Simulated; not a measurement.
Molecular dynamics of CH3AlOS

The run: molecular dynamics of CH3AlOS. Method and program: RKS r2SCAN-d4/6-31G*.

The geometry comes from this level: PBE0-D4/def2-TZVP. Figures and captions count atoms from 1; the log counts them from 0 in places.

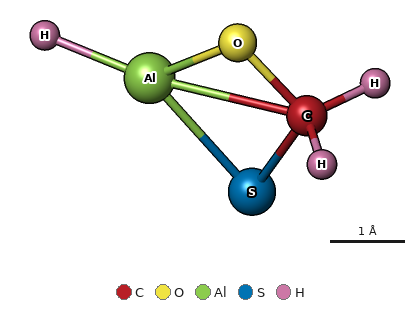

The starting structure (ball-and-stick view, seen at a tilt). Sticks mark near contacts.

## Results in brief

| quantity | value |
| --- | --- |
| outcome | finished |
| mean temperature over the second half | 827 K |
| trajectory | 30 steps, 15 fs |
| ensemble | nve |
| temperature in the input | 1500 K |
| time step | 0.5 fs |
| potential energy (last step) | −20562.2766 eV |
| mean-field energy (last step) | −20562.2425 eV |
| dispersion energy (last step) | −0.0341 eV |
| SCF solution under orbital rotations (last step) | stable |
| largest force (length of the vector) (last step) | 2.370 eV/Å |
| dipole moment (last step) | 0.80 D |
| hardware | 2 threads of Arm Neoverse V2, 23 GiB of memory available, shared host |
| wall time | 64 s (CPU time 2.1 min) |
| peak memory | 0.36 GiB |

## Notes

So short a trajectory is not equilibrated.

## Input file
```yaml
crystal:
  periodic: [false, false, false]
  atoms:
    - {symbol: C, position_ang: [-0.459992, 0.848672, -0.043742]}
    - {symbol: O, position_ang: [0.318347, 0.263204, 0.970473]}
    - {symbol: Al, position_ang: [0.681244, -1.185219, 0.110325]}
    - {symbol: S, position_ang: [-0.499077, -0.349510, -1.486480]}
    - {symbol: H, position_ang: [-0.019831, 1.785001, -0.393373]}
    - {symbol: H, position_ang: [-1.487600, 1.013091, 0.287445]}
    - {symbol: H, position_ang: [1.528210, -2.443240, 0.509653]}
basis:
  gaussian: {orbitals: "6-31G*"}
hamiltonian: {xc: {name: r2SCAN}, dispersion: d4}
md: {timestep: 0.5 fs, n_steps: 30, ensemble: nve, temperature: 1500, initial_velocities: maxwell_boltzmann, seed: 456}
```

Command:
```bash
dft run in.yaml --threads 2 --pin off --events-out ev --progress --plain --max-ram 4352MiB
```

## Output
```
Functional definition: r2SCAN
  name "r2SCAN"
  cite "Furness, Kaplan, Ning, Perdew & Sun, J. Phys. Chem. Lett. 11, 8208 (2020) doi:10.1021/acs.jpclett.0c02405"
  cite "Furness, Kaplan, Ning, Perdew & Sun, J. Phys. Chem. Lett. 11, 9248 (2020) doi:10.1021/acs.jpclett.0c03077"
  parent r2scan
  parameter k0 = 0.174
  parameter k1 = 0.065
  parameter a1 = 4.9479
  exchange = r2scan_x(k0 = k0, k1 = k1, a1 = a1)
  correlation = r2scan_c
848 factors; their error is unknown
mean field evaluation 1: about -20557.4676 eV, gradient 5.0e1 eV
mean field evaluation 2: about -20519.7643 eV, gradient 1.3e2 eV
mean field evaluation 4: about -20562.4443 eV, gradient 8.8e0 eV
mean field evaluation 8: about -20562.6611 eV, gradient 1.5e-1 eV
mean field evaluation 16: about -20562.6156 eV, gradient 1.0e-4 eV
mean field -20562.61558061 eV, -755.6621847459 hartree, gradient 9.6e-6 eV, S^2 0.000000; 0 other end points of the search recorded, 0 dependent functions left out
the calculation of the forces begins
reference -20562.61559256 eV, -755.6621851850 hartree; 23, 23 occupied and 51, 51 virtual orbitals, 848 factors
md step     0: t =     0.00 fs  T =  1500.0 K  F+E_penalty+E_count = -20562.64988661 eV  E_kin = 0.969450 eV  conserved = -20561.68043662 eV  (29 SCF iters)
these checks for a lower state are left out or cut short: starts, cluster_reference, orbital_swaps, neighbouring_geometries, increment
848 factors; their error is unknown
mean field -20562.59081839 eV, -755.6612747510 hartree, gradient 1.0e-5 eV, S^2 0.000000; 0 other end points of the search recorded, 0 dependent functions left out
the calculation of the forces begins
reference -20562.59083037 eV, -755.6612751916 hartree; 23, 23 occupied and 51, 51 virtual orbitals, 848 factors
md step     1: t =     0.50 fs  T =  1461.7 K  F+E_penalty+E_count = -20562.62518445 eV  E_kin = 0.944679 eV  conserved = -20561.68050584 eV  (32 SCF iters, 3 dispersion substeps)
[... from here on the SCF iterations and repeated set-up lines of each step are left out, up to the last step ...]
md step     2: t =     1.00 fs  T =  1364.7 K  F+E_penalty+E_count = -20562.56223870 eV  E_kin = 0.882029 eV  conserved = -20561.68020948 eV  (31 SCF iters, 3 dispersion substeps)
md step     3: t =     1.50 fs  T =  1218.4 K  F+E_penalty+E_count = -20562.46694814 eV  E_kin = 0.787432 eV  conserved = -20561.67951641 eV  (32 SCF iters, 3 dispersion substeps)
md step     4: t =     2.00 fs  T =  1041.1 K  F+E_penalty+E_count = -20562.35133780 eV  E_kin = 0.672853 eV  conserved = -20561.67848473 eV  (31 SCF iters, 3 dispersion substeps)
md step     5: t =     2.50 fs  T =   858.8 K  F+E_penalty+E_count = -20562.23235129 eV  E_kin = 0.555013 eV  conserved = -20561.67733861 eV  (32 SCF iters, 3 dispersion substeps)
md step     6: t =     3.00 fs  T =   699.2 K  F+E_penalty+E_count = -20562.12832505 eV  E_kin = 0.451919 eV  conserved = -20561.67640606 eV  (33 SCF iters, 3 dispersion substeps)
md step     7: t =     3.50 fs  T =   584.8 K  F+E_penalty+E_count = -20562.05397189 eV  E_kin = 0.377982 eV  conserved = -20561.67599033 eV  (33 SCF iters, 3 dispersion substeps)
md step     8: t =     4.00 fs  T =   525.6 K  F+E_penalty+E_count = -20562.01590297 eV  E_kin = 0.339713 eV  conserved = -20561.67618973 eV  (33 SCF iters, 3 dispersion substeps)
md step     9: t =     4.50 fs  T =   517.3 K  F+E_penalty+E_count = -20562.01118429 eV  E_kin = 0.334348 eV  conserved = -20561.67683598 eV  (33 SCF iters, 3 dispersion substeps)
md step    10: t =     5.00 fs  T =   544.9 K  F+E_penalty+E_count = -20562.02978482 eV  E_kin = 0.352175 eV  conserved = -20561.67761011 eV  (33 SCF iters, 3 dispersion substeps)
md step    11: t =     5.50 fs  T =   589.6 K  F+E_penalty+E_count = -20562.05930012 eV  E_kin = 0.381074 eV  conserved = -20561.67822592 eV  (33 SCF iters, 3 dispersion substeps)
md step    12: t =     6.00 fs  T =   635.6 K  F+E_penalty+E_count = -20562.08933010 eV  E_kin = 0.410792 eV  conserved = -20561.67853771 eV  (32 SCF iters, 3 dispersion substeps)
md step    13: t =     6.50 fs  T =   673.4 K  F+E_penalty+E_count = -20562.11378644 eV  E_kin = 0.435212 eV  conserved = -20561.67857436 eV  (33 SCF iters, 3 dispersion substeps)
md step    14: t =     7.00 fs  T =   700.0 K  F+E_penalty+E_count = -20562.13083607 eV  E_kin = 0.452418 eV  conserved = -20561.67841758 eV  (32 SCF iters, 3 dispersion substeps)
md step    15: t =     7.50 fs  T =   717.1 K  F+E_penalty+E_count = -20562.14165354 eV  E_kin = 0.463456 eV  conserved = -20561.67819720 eV  (33 SCF iters, 3 dispersion substeps)
md step    16: t =     8.00 fs  T =   728.3 K  F+E_penalty+E_count = -20562.14871404 eV  E_kin = 0.470730 eV  conserved = -20561.67798376 eV  (33 SCF iters, 3 dispersion substeps)
md step    17: t =     8.50 fs  T =   737.6 K  F+E_penalty+E_count = -20562.15457231 eV  E_kin = 0.476741 eV  conserved = -20561.67783162 eV  (29 SCF iters, 3 dispersion substeps)
md step    18: t =     9.00 fs  T =   747.9 K  F+E_penalty+E_count = -20562.16109864 eV  E_kin = 0.483353 eV  conserved = -20561.67774545 eV  (33 SCF iters, 3 dispersion substeps)
md step    19: t =     9.50 fs  T =   760.6 K  F+E_penalty+E_count = -20562.16928667 eV  E_kin = 0.491573 eV  conserved = -20561.67771333 eV  (33 SCF iters, 3 dispersion substeps)
md step    20: t =    10.00 fs  T =   776.2 K  F+E_penalty+E_count = -20562.17938164 eV  E_kin = 0.501665 eV  conserved = -20561.67771644 eV  (33 SCF iters, 3 dispersion substeps)
md step    21: t =    10.50 fs  T =   794.4 K  F+E_penalty+E_count = -20562.19113918 eV  E_kin = 0.513407 eV  conserved = -20561.67773250 eV  (32 SCF iters, 3 dispersion substeps)
md step    22: t =    11.00 fs  T =   814.4 K  F+E_penalty+E_count = -20562.20411076 eV  E_kin = 0.526360 eV  conserved = -20561.67775101 eV  (32 SCF iters, 3 dispersion substeps)
md step    23: t =    11.50 fs  T =   835.6 K  F+E_penalty+E_count = -20562.21780204 eV  E_kin = 0.540031 eV  conserved = -20561.67777096 eV  (31 SCF iters, 3 dispersion substeps)
md step    24: t =    12.00 fs  T =   857.0 K  F+E_penalty+E_count = -20562.23168996 eV  E_kin = 0.553890 eV  conserved = -20561.67779975 eV  (31 SCF iters, 3 dispersion substeps)
md step    25: t =    12.50 fs  T =   877.8 K  F+E_penalty+E_count = -20562.24514228 eV  E_kin = 0.567299 eV  conserved = -20561.67784294 eV  (32 SCF iters, 3 dispersion substeps)
md step    26: t =    13.00 fs  T =   896.6 K  F+E_penalty+E_count = -20562.25735885 eV  E_kin = 0.579461 eV  conserved = -20561.67789795 eV  (32 SCF iters, 3 dispersion substeps)
md step    27: t =    13.50 fs  T =   912.1 K  F+E_penalty+E_count = -20562.26742453 eV  E_kin = 0.589470 eV  conserved = -20561.67795465 eV  (32 SCF iters, 3 dispersion substeps)
md step    28: t =    14.00 fs  T =   922.9 K  F+E_penalty+E_count = -20562.27445805 eV  E_kin = 0.596453 eV  conserved = -20561.67800503 eV  (32 SCF iters, 3 dispersion substeps)
md step    29: t =    14.50 fs  T =   927.9 K  F+E_penalty+E_count = -20562.27772663 eV  E_kin = 0.599674 eV  conserved = -20561.67805238 eV  (32 SCF iters, 3 dispersion substeps)
these checks for a lower state are left out or cut short: starts, cluster_reference, orbital_swaps, neighbouring_geometries, increment
848 factors; their error is unknown
mean field -20562.24247906 eV, -755.6484735169 hartree, gradient 2.4e-5 eV, S^2 0.000000; 0 other end points of the search recorded, 0 dependent functions left out
the calculation of the forces begins
reference -20562.24249079 eV, -755.6484739479 hartree; 23, 23 occupied and 51, 51 virtual orbitals, 848 factors
848 factors; their error is unknown
mean field evaluation 256: about -20562.2893 eV, gradient 3.1e-1 eV
mean field -20562.24247906 eV, -755.6484735169 hartree, gradient 2.4e-5 eV, S^2 0.000000; 1 other end points of the search recorded, 0 dependent functions left out
the calculation of the forces begins
reference -20562.24249079 eV, -755.6484739479 hartree; 23, 23 occupied and 51, 51 virtual orbitals, 848 factors
md step    30: t =    15.00 fs  T =   926.0 K  F+E_penalty+E_count = -20562.27658946 eV  E_kin = 0.598473 eV  conserved = -20561.67811652 eV  (30 SCF iters, 3 dispersion substeps)
```

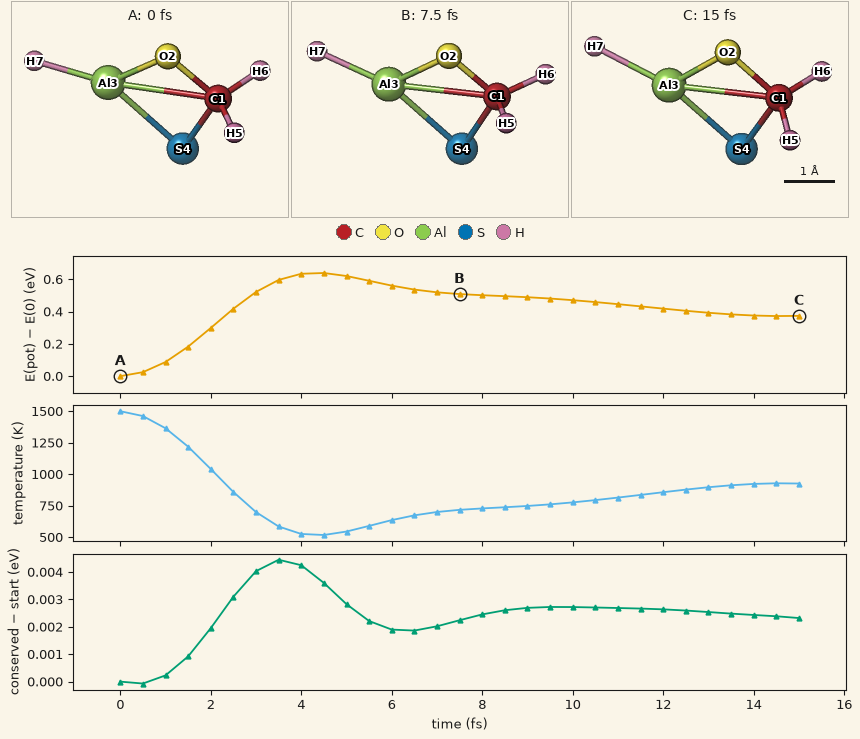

Frames of the molecular dynamics (ball-and-stick, seen at a tilt) above the curves, on which the letters mark them. The trajectory kept here has 31 frames over 15 fs. The temperature starts at 1500 K, ranges from 517 to 1500 K and averages 827 K over the second half. The potential energy ends 0.373 eV above its first value. The conserved quantity stays within 0.0045 eV. After an unweighted best fit of the last frame on the first, the root-mean-square displacement is 0.10 Å.

```
Total energy: -20562.27660119 eV, -755.6497274820 hartree
Atom 0 at    -0.413501     0.928656     0.011505 Å, force    -0.433533    -1.568766    -0.413249 eV/Å
Atom 1 at     0.286019     0.230294     1.041996 Å, force    -0.135671     1.506816    -0.740147 eV/Å
Atom 2 at     0.693117    -1.145329     0.068539 Å, force     0.583217    -1.980582     1.162689 eV/Å
Atom 3 at    -0.509494    -0.393715    -1.511060 Å, force    -0.139142     0.470614    -0.097110 eV/Å
Atom 4 at     0.084242     1.758498    -0.529356 Å, force    -0.103268    -0.057588     1.008187 eV/Å
Atom 5 at    -1.480215     1.073012     0.289685 Å, force     0.705987     0.338169    -0.133840 eV/Å
Atom 6 at     1.389406    -2.569144     0.750169 Å, force    -0.477590     1.291336    -0.786530 eV/Å
Dipole moment:     0.134823     0.096975     0.007578 e Å
```

## Trajectory as extended XYZ (Å, eV, eV/Å), 14 of the 31 frames kept, from step=0 to step=30
```
7
Properties=species:S:1:pos:R:3:forces:R:3 step=0 time_fs=0.0 energy=-20562.64989 temperature=1500.0
C    -0.4600    0.8487   -0.0437   -0.1172   0.2152  -0.0084
O     0.3183    0.2632    0.9705    0.1016   0.2766   0.5322
Al    0.6812   -1.1852    0.1103    0.1382  -0.3739  -0.1259
S    -0.4991   -0.3495   -1.4865   -0.1233  -0.2012  -0.4941
H    -0.0198    1.7850   -0.3934    0.0687   0.1337  -0.0130
H    -1.4876    1.0131    0.2874   -0.1257   0.0314   0.0772
H     1.5282   -2.4432    0.5097    0.0578  -0.0817   0.0320
7
Properties=species:S:1:pos:R:3:forces:R:3 step=2 time_fs=1.0 energy=-20562.56224 temperature=1364.7
C    -0.4569    0.8426   -0.0366   -0.2563   0.5239  -0.0440
O     0.3142    0.2665    0.9678    0.2440  -0.2752   0.9325
Al    0.6832   -1.1834    0.1074   -0.5605   0.6610  -0.3504
S    -0.4993   -0.3535   -1.4876   -0.1573  -0.0064  -0.4208
H     0.0110    1.7742   -0.3219    0.1580   0.4613  -0.5541
H    -1.4781    1.0618    0.2871   -0.1965  -0.2298   0.0733
H     1.4695   -2.3857    0.5093    0.7686  -1.1349   0.3635
7
Properties=species:S:1:pos:R:3:forces:R:3 step=5 time_fs=2.5 energy=-20562.23235 temperature=858.8
C    -0.4526    0.8345   -0.0259   -0.4163   1.4803  -0.2581
O     0.3083    0.2711    0.9649    0.4652  -1.1321   1.5728
Al    0.6857   -1.1800    0.1028   -1.5273   2.1928  -0.7595
S    -0.4996   -0.3594   -1.4895   -0.1953   0.2571  -0.3185
H     0.0598    1.7664   -0.2260    0.0395   0.5273  -1.1669
H    -1.4671    1.1300    0.2876   -0.1226  -0.6147   0.0047
H     1.3974   -2.3231    0.5165    1.7566  -2.7107   0.9255
7
Properties=species:S:1:pos:R:3:forces:R:3 step=7 time_fs=3.5 energy=-20562.05397 temperature=584.8
C    -0.4501    0.8305   -0.0191   -0.3891   2.3303  -0.4650
O     0.3047    0.2733    0.9641    0.5932  -1.6343   1.9685
Al    0.6867   -1.1769    0.0993   -1.7037   2.5181  -0.8382
S    -0.5000   -0.3632   -1.4909   -0.2169   0.4040  -0.2620
H     0.0930    1.7674   -0.1751   -0.2147   0.3020  -1.4438
H    -1.4614    1.1687    0.2882   -0.0215  -0.8348  -0.0523
H     1.3689   -2.3115    0.5315    1.9526  -3.0854   1.0928
7
Properties=species:S:1:pos:R:3:forces:R:3 step=9 time_fs=4.5 energy=-20562.01118 temperature=517.3
C    -0.4480    0.8283   -0.0126   -0.2580   3.0978  -0.6744
O     0.3015    0.2746    0.9645    0.6838  -2.0113   2.2854
Al    0.6872   -1.1729    0.0956   -1.3609   1.9724  -0.6045
S    -0.5003   -0.3670   -1.4923   -0.2387   0.5268  -0.2183
H     0.1241    1.7714   -0.1381   -0.5137   0.0111  -1.6301
H    -1.4558    1.1993    0.2882    0.0538  -0.9932  -0.0918
H     1.3587   -2.3289    0.5568    1.6337  -2.6035   0.9337
7
Properties=species:S:1:pos:R:3:forces:R:3 step=12 time_fs=6.0 energy=-20562.08933 temperature=635.6
C    -0.4451    0.8299   -0.0039    0.0674   3.7068  -0.9450
O     0.2974    0.2742    0.9677    0.7201  -2.2569   2.5324
Al    0.6870   -1.1657    0.0897   -0.3747   0.2423   0.1271
S    -0.5011   -0.3723   -1.4947   -0.2726   0.6694  -0.1794
H     0.1608    1.7767   -0.1119   -0.8571  -0.3136  -1.7327
H    -1.4467    1.2274    0.2867    0.0329  -1.0708  -0.0887
H     1.3707   -2.3981    0.6101    0.6840  -0.9773   0.2863
7
Properties=species:S:1:pos:R:3:forces:R:3 step=14 time_fs=7.0 energy=-20562.13084 temperature=700.0
C    -0.4431    0.8345    0.0010    0.3328   3.6427  -1.0782
O     0.2952    0.2722    0.9717    0.6715  -2.1862   2.5153
Al    0.6867   -1.1607    0.0858    0.2109  -0.8513   0.6089
S    -0.5016   -0.3756   -1.4963   -0.2936   0.7380  -0.1695
H     0.1755    1.7770   -0.1151   -0.9492  -0.3932  -1.6775
H    -1.4401    1.2333    0.2846   -0.0885  -1.0065  -0.0413
H     1.3883   -2.4583    0.6500    0.1161   0.0564  -0.1576
7
Properties=species:S:1:pos:R:3:forces:R:3 step=16 time_fs=8.0 energy=-20562.14871 temperature=728.3
C    -0.4409    0.8421    0.0050    0.5883   3.2040  -1.1562
O     0.2934    0.2690    0.9772    0.5716  -1.9357   2.3489
Al    0.6864   -1.1560    0.0821    0.6187  -1.6527   0.9732
S    -0.5023   -0.3786   -1.4979   -0.3102   0.7842  -0.1691
H     0.1812    1.7736   -0.1343   -0.9137  -0.3498  -1.5302
H    -1.4344    1.2297    0.2821   -0.2715  -0.8631   0.0317
H     1.4071   -2.5181    0.6884   -0.2832   0.8132  -0.4983
7
Properties=species:S:1:pos:R:3:forces:R:3 step=18 time_fs=9.0 energy=-20562.16110 temperature=747.9
C    -0.4382    0.8522    0.0081    0.7579   2.4462  -1.1566
O     0.2920    0.2646    0.9842    0.4360  -1.5305   2.0464
Al    0.6863   -1.1519    0.0787    0.8640  -2.1683   1.2127
S    -0.5031   -0.3815   -1.4997   -0.3196   0.8059  -0.1741
H     0.1782    1.7669   -0.1680   -0.7536  -0.1835  -1.3089
H    -1.4314    1.2179    0.2799   -0.4539  -0.6713   0.1088
H     1.4232   -2.5703    0.7222   -0.5308   1.3014  -0.7283
7
Properties=species:S:1:pos:R:3:forces:R:3 step=21 time_fs=10.5 energy=-20562.19114 temperature=794.4
C    -0.4330    0.8709    0.0110    0.6800   0.9661  -0.9669
O     0.2903    0.2563    0.9968    0.2117  -0.7220   1.3981
Al    0.6868   -1.1472    0.0745    1.0175  -2.5504   1.3905
S    -0.5044   -0.3853   -1.5023   -0.3148   0.7876  -0.1819
H     0.1610    1.7545   -0.2413   -0.3567   0.2216  -0.8929
H    -1.4351    1.1887    0.2787   -0.5291  -0.3767   0.1693
H     1.4376   -2.6245    0.7593   -0.7086   1.6737  -0.9160
7
Properties=species:S:1:pos:R:3:forces:R:3 step=23 time_fs=11.5 energy=-20562.21780 temperature=835.6
C    -0.4289    0.8844    0.0119    0.4030   0.0052  -0.7360
O     0.2893    0.2502    1.0063    0.0778  -0.1279   0.8935
Al    0.6876   -1.1451    0.0723    1.0243  -2.6278   1.4238
S    -0.5054   -0.3875   -1.5042   -0.2965   0.7417  -0.1811
H     0.1447    1.7482   -0.3014   -0.1066   0.4530  -0.5747
H    -1.4439    1.1643    0.2799   -0.3573  -0.2078   0.1437
H     1.4389   -2.6411    0.7734   -0.7447   1.7636  -0.9693
7
Properties=species:S:1:pos:R:3:forces:R:3 step=25 time_fs=12.5 energy=-20562.24514 temperature=877.8
C    -0.4244    0.8980    0.0123    0.0654  -0.7358  -0.5116
O     0.2884    0.2440    1.0164   -0.0270   0.4431   0.3810
Al    0.6888   -1.1441    0.0706    0.9745  -2.5973   1.4084
S    -0.5065   -0.3895   -1.5061   -0.2655   0.6737  -0.1714
H     0.1274    1.7462   -0.3670    0.0241   0.5097  -0.1978
H    -1.4559    1.1380    0.2824   -0.0377  -0.0544   0.0710
H     1.4331   -2.6409    0.7782   -0.7338   1.7611  -0.9796
7
Properties=species:S:1:pos:R:3:forces:R:3 step=28 time_fs=14.0 energy=-20562.27446 temperature=922.9
C    -0.4177    0.9172    0.0120   -0.3137  -1.3514  -0.3710
O     0.2870    0.2353    1.0319   -0.1178   1.1579  -0.3300
Al    0.6912   -1.1442    0.0690    0.7938  -2.3402   1.3025
S    -0.5082   -0.3922   -1.5090   -0.1968   0.5508  -0.1355
H     0.1016    1.7517   -0.4675   -0.0221   0.2264   0.5108
H    -1.4735    1.0979    0.2871    0.4850   0.1784  -0.0661
H     1.4115   -2.6093    0.7680   -0.6284   1.5782  -0.9107
7
Properties=species:S:1:pos:R:3:forces:R:3 step=30 time_fs=15.0 energy=-20562.27659 temperature=926.0
C    -0.4135    0.9287    0.0115   -0.4335  -1.5688  -0.4132
O     0.2860    0.2303    1.0420   -0.1357   1.5068  -0.7401
Al    0.6931   -1.1453    0.0685    0.5832  -1.9806   1.1627
S    -0.5095   -0.3937   -1.5111   -0.1391   0.4706  -0.0971
H     0.0842    1.7585   -0.5294   -0.1033  -0.0576   1.0082
H    -1.4802    1.0730    0.2897    0.7060   0.3382  -0.1338
H     1.3894   -2.5691    0.7502   -0.4776   1.2913  -0.7865
```

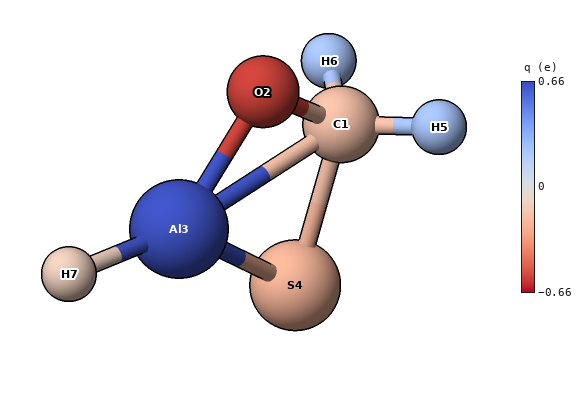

Mulliken charges, as the colour of each atom (ball-and-stick view, seen at a tilt; atoms are numbered from 1 in the order of the input). By element: C −0.18, O −0.56, Al +0.63, S −0.22 and H −0.11 to +0.22 e.
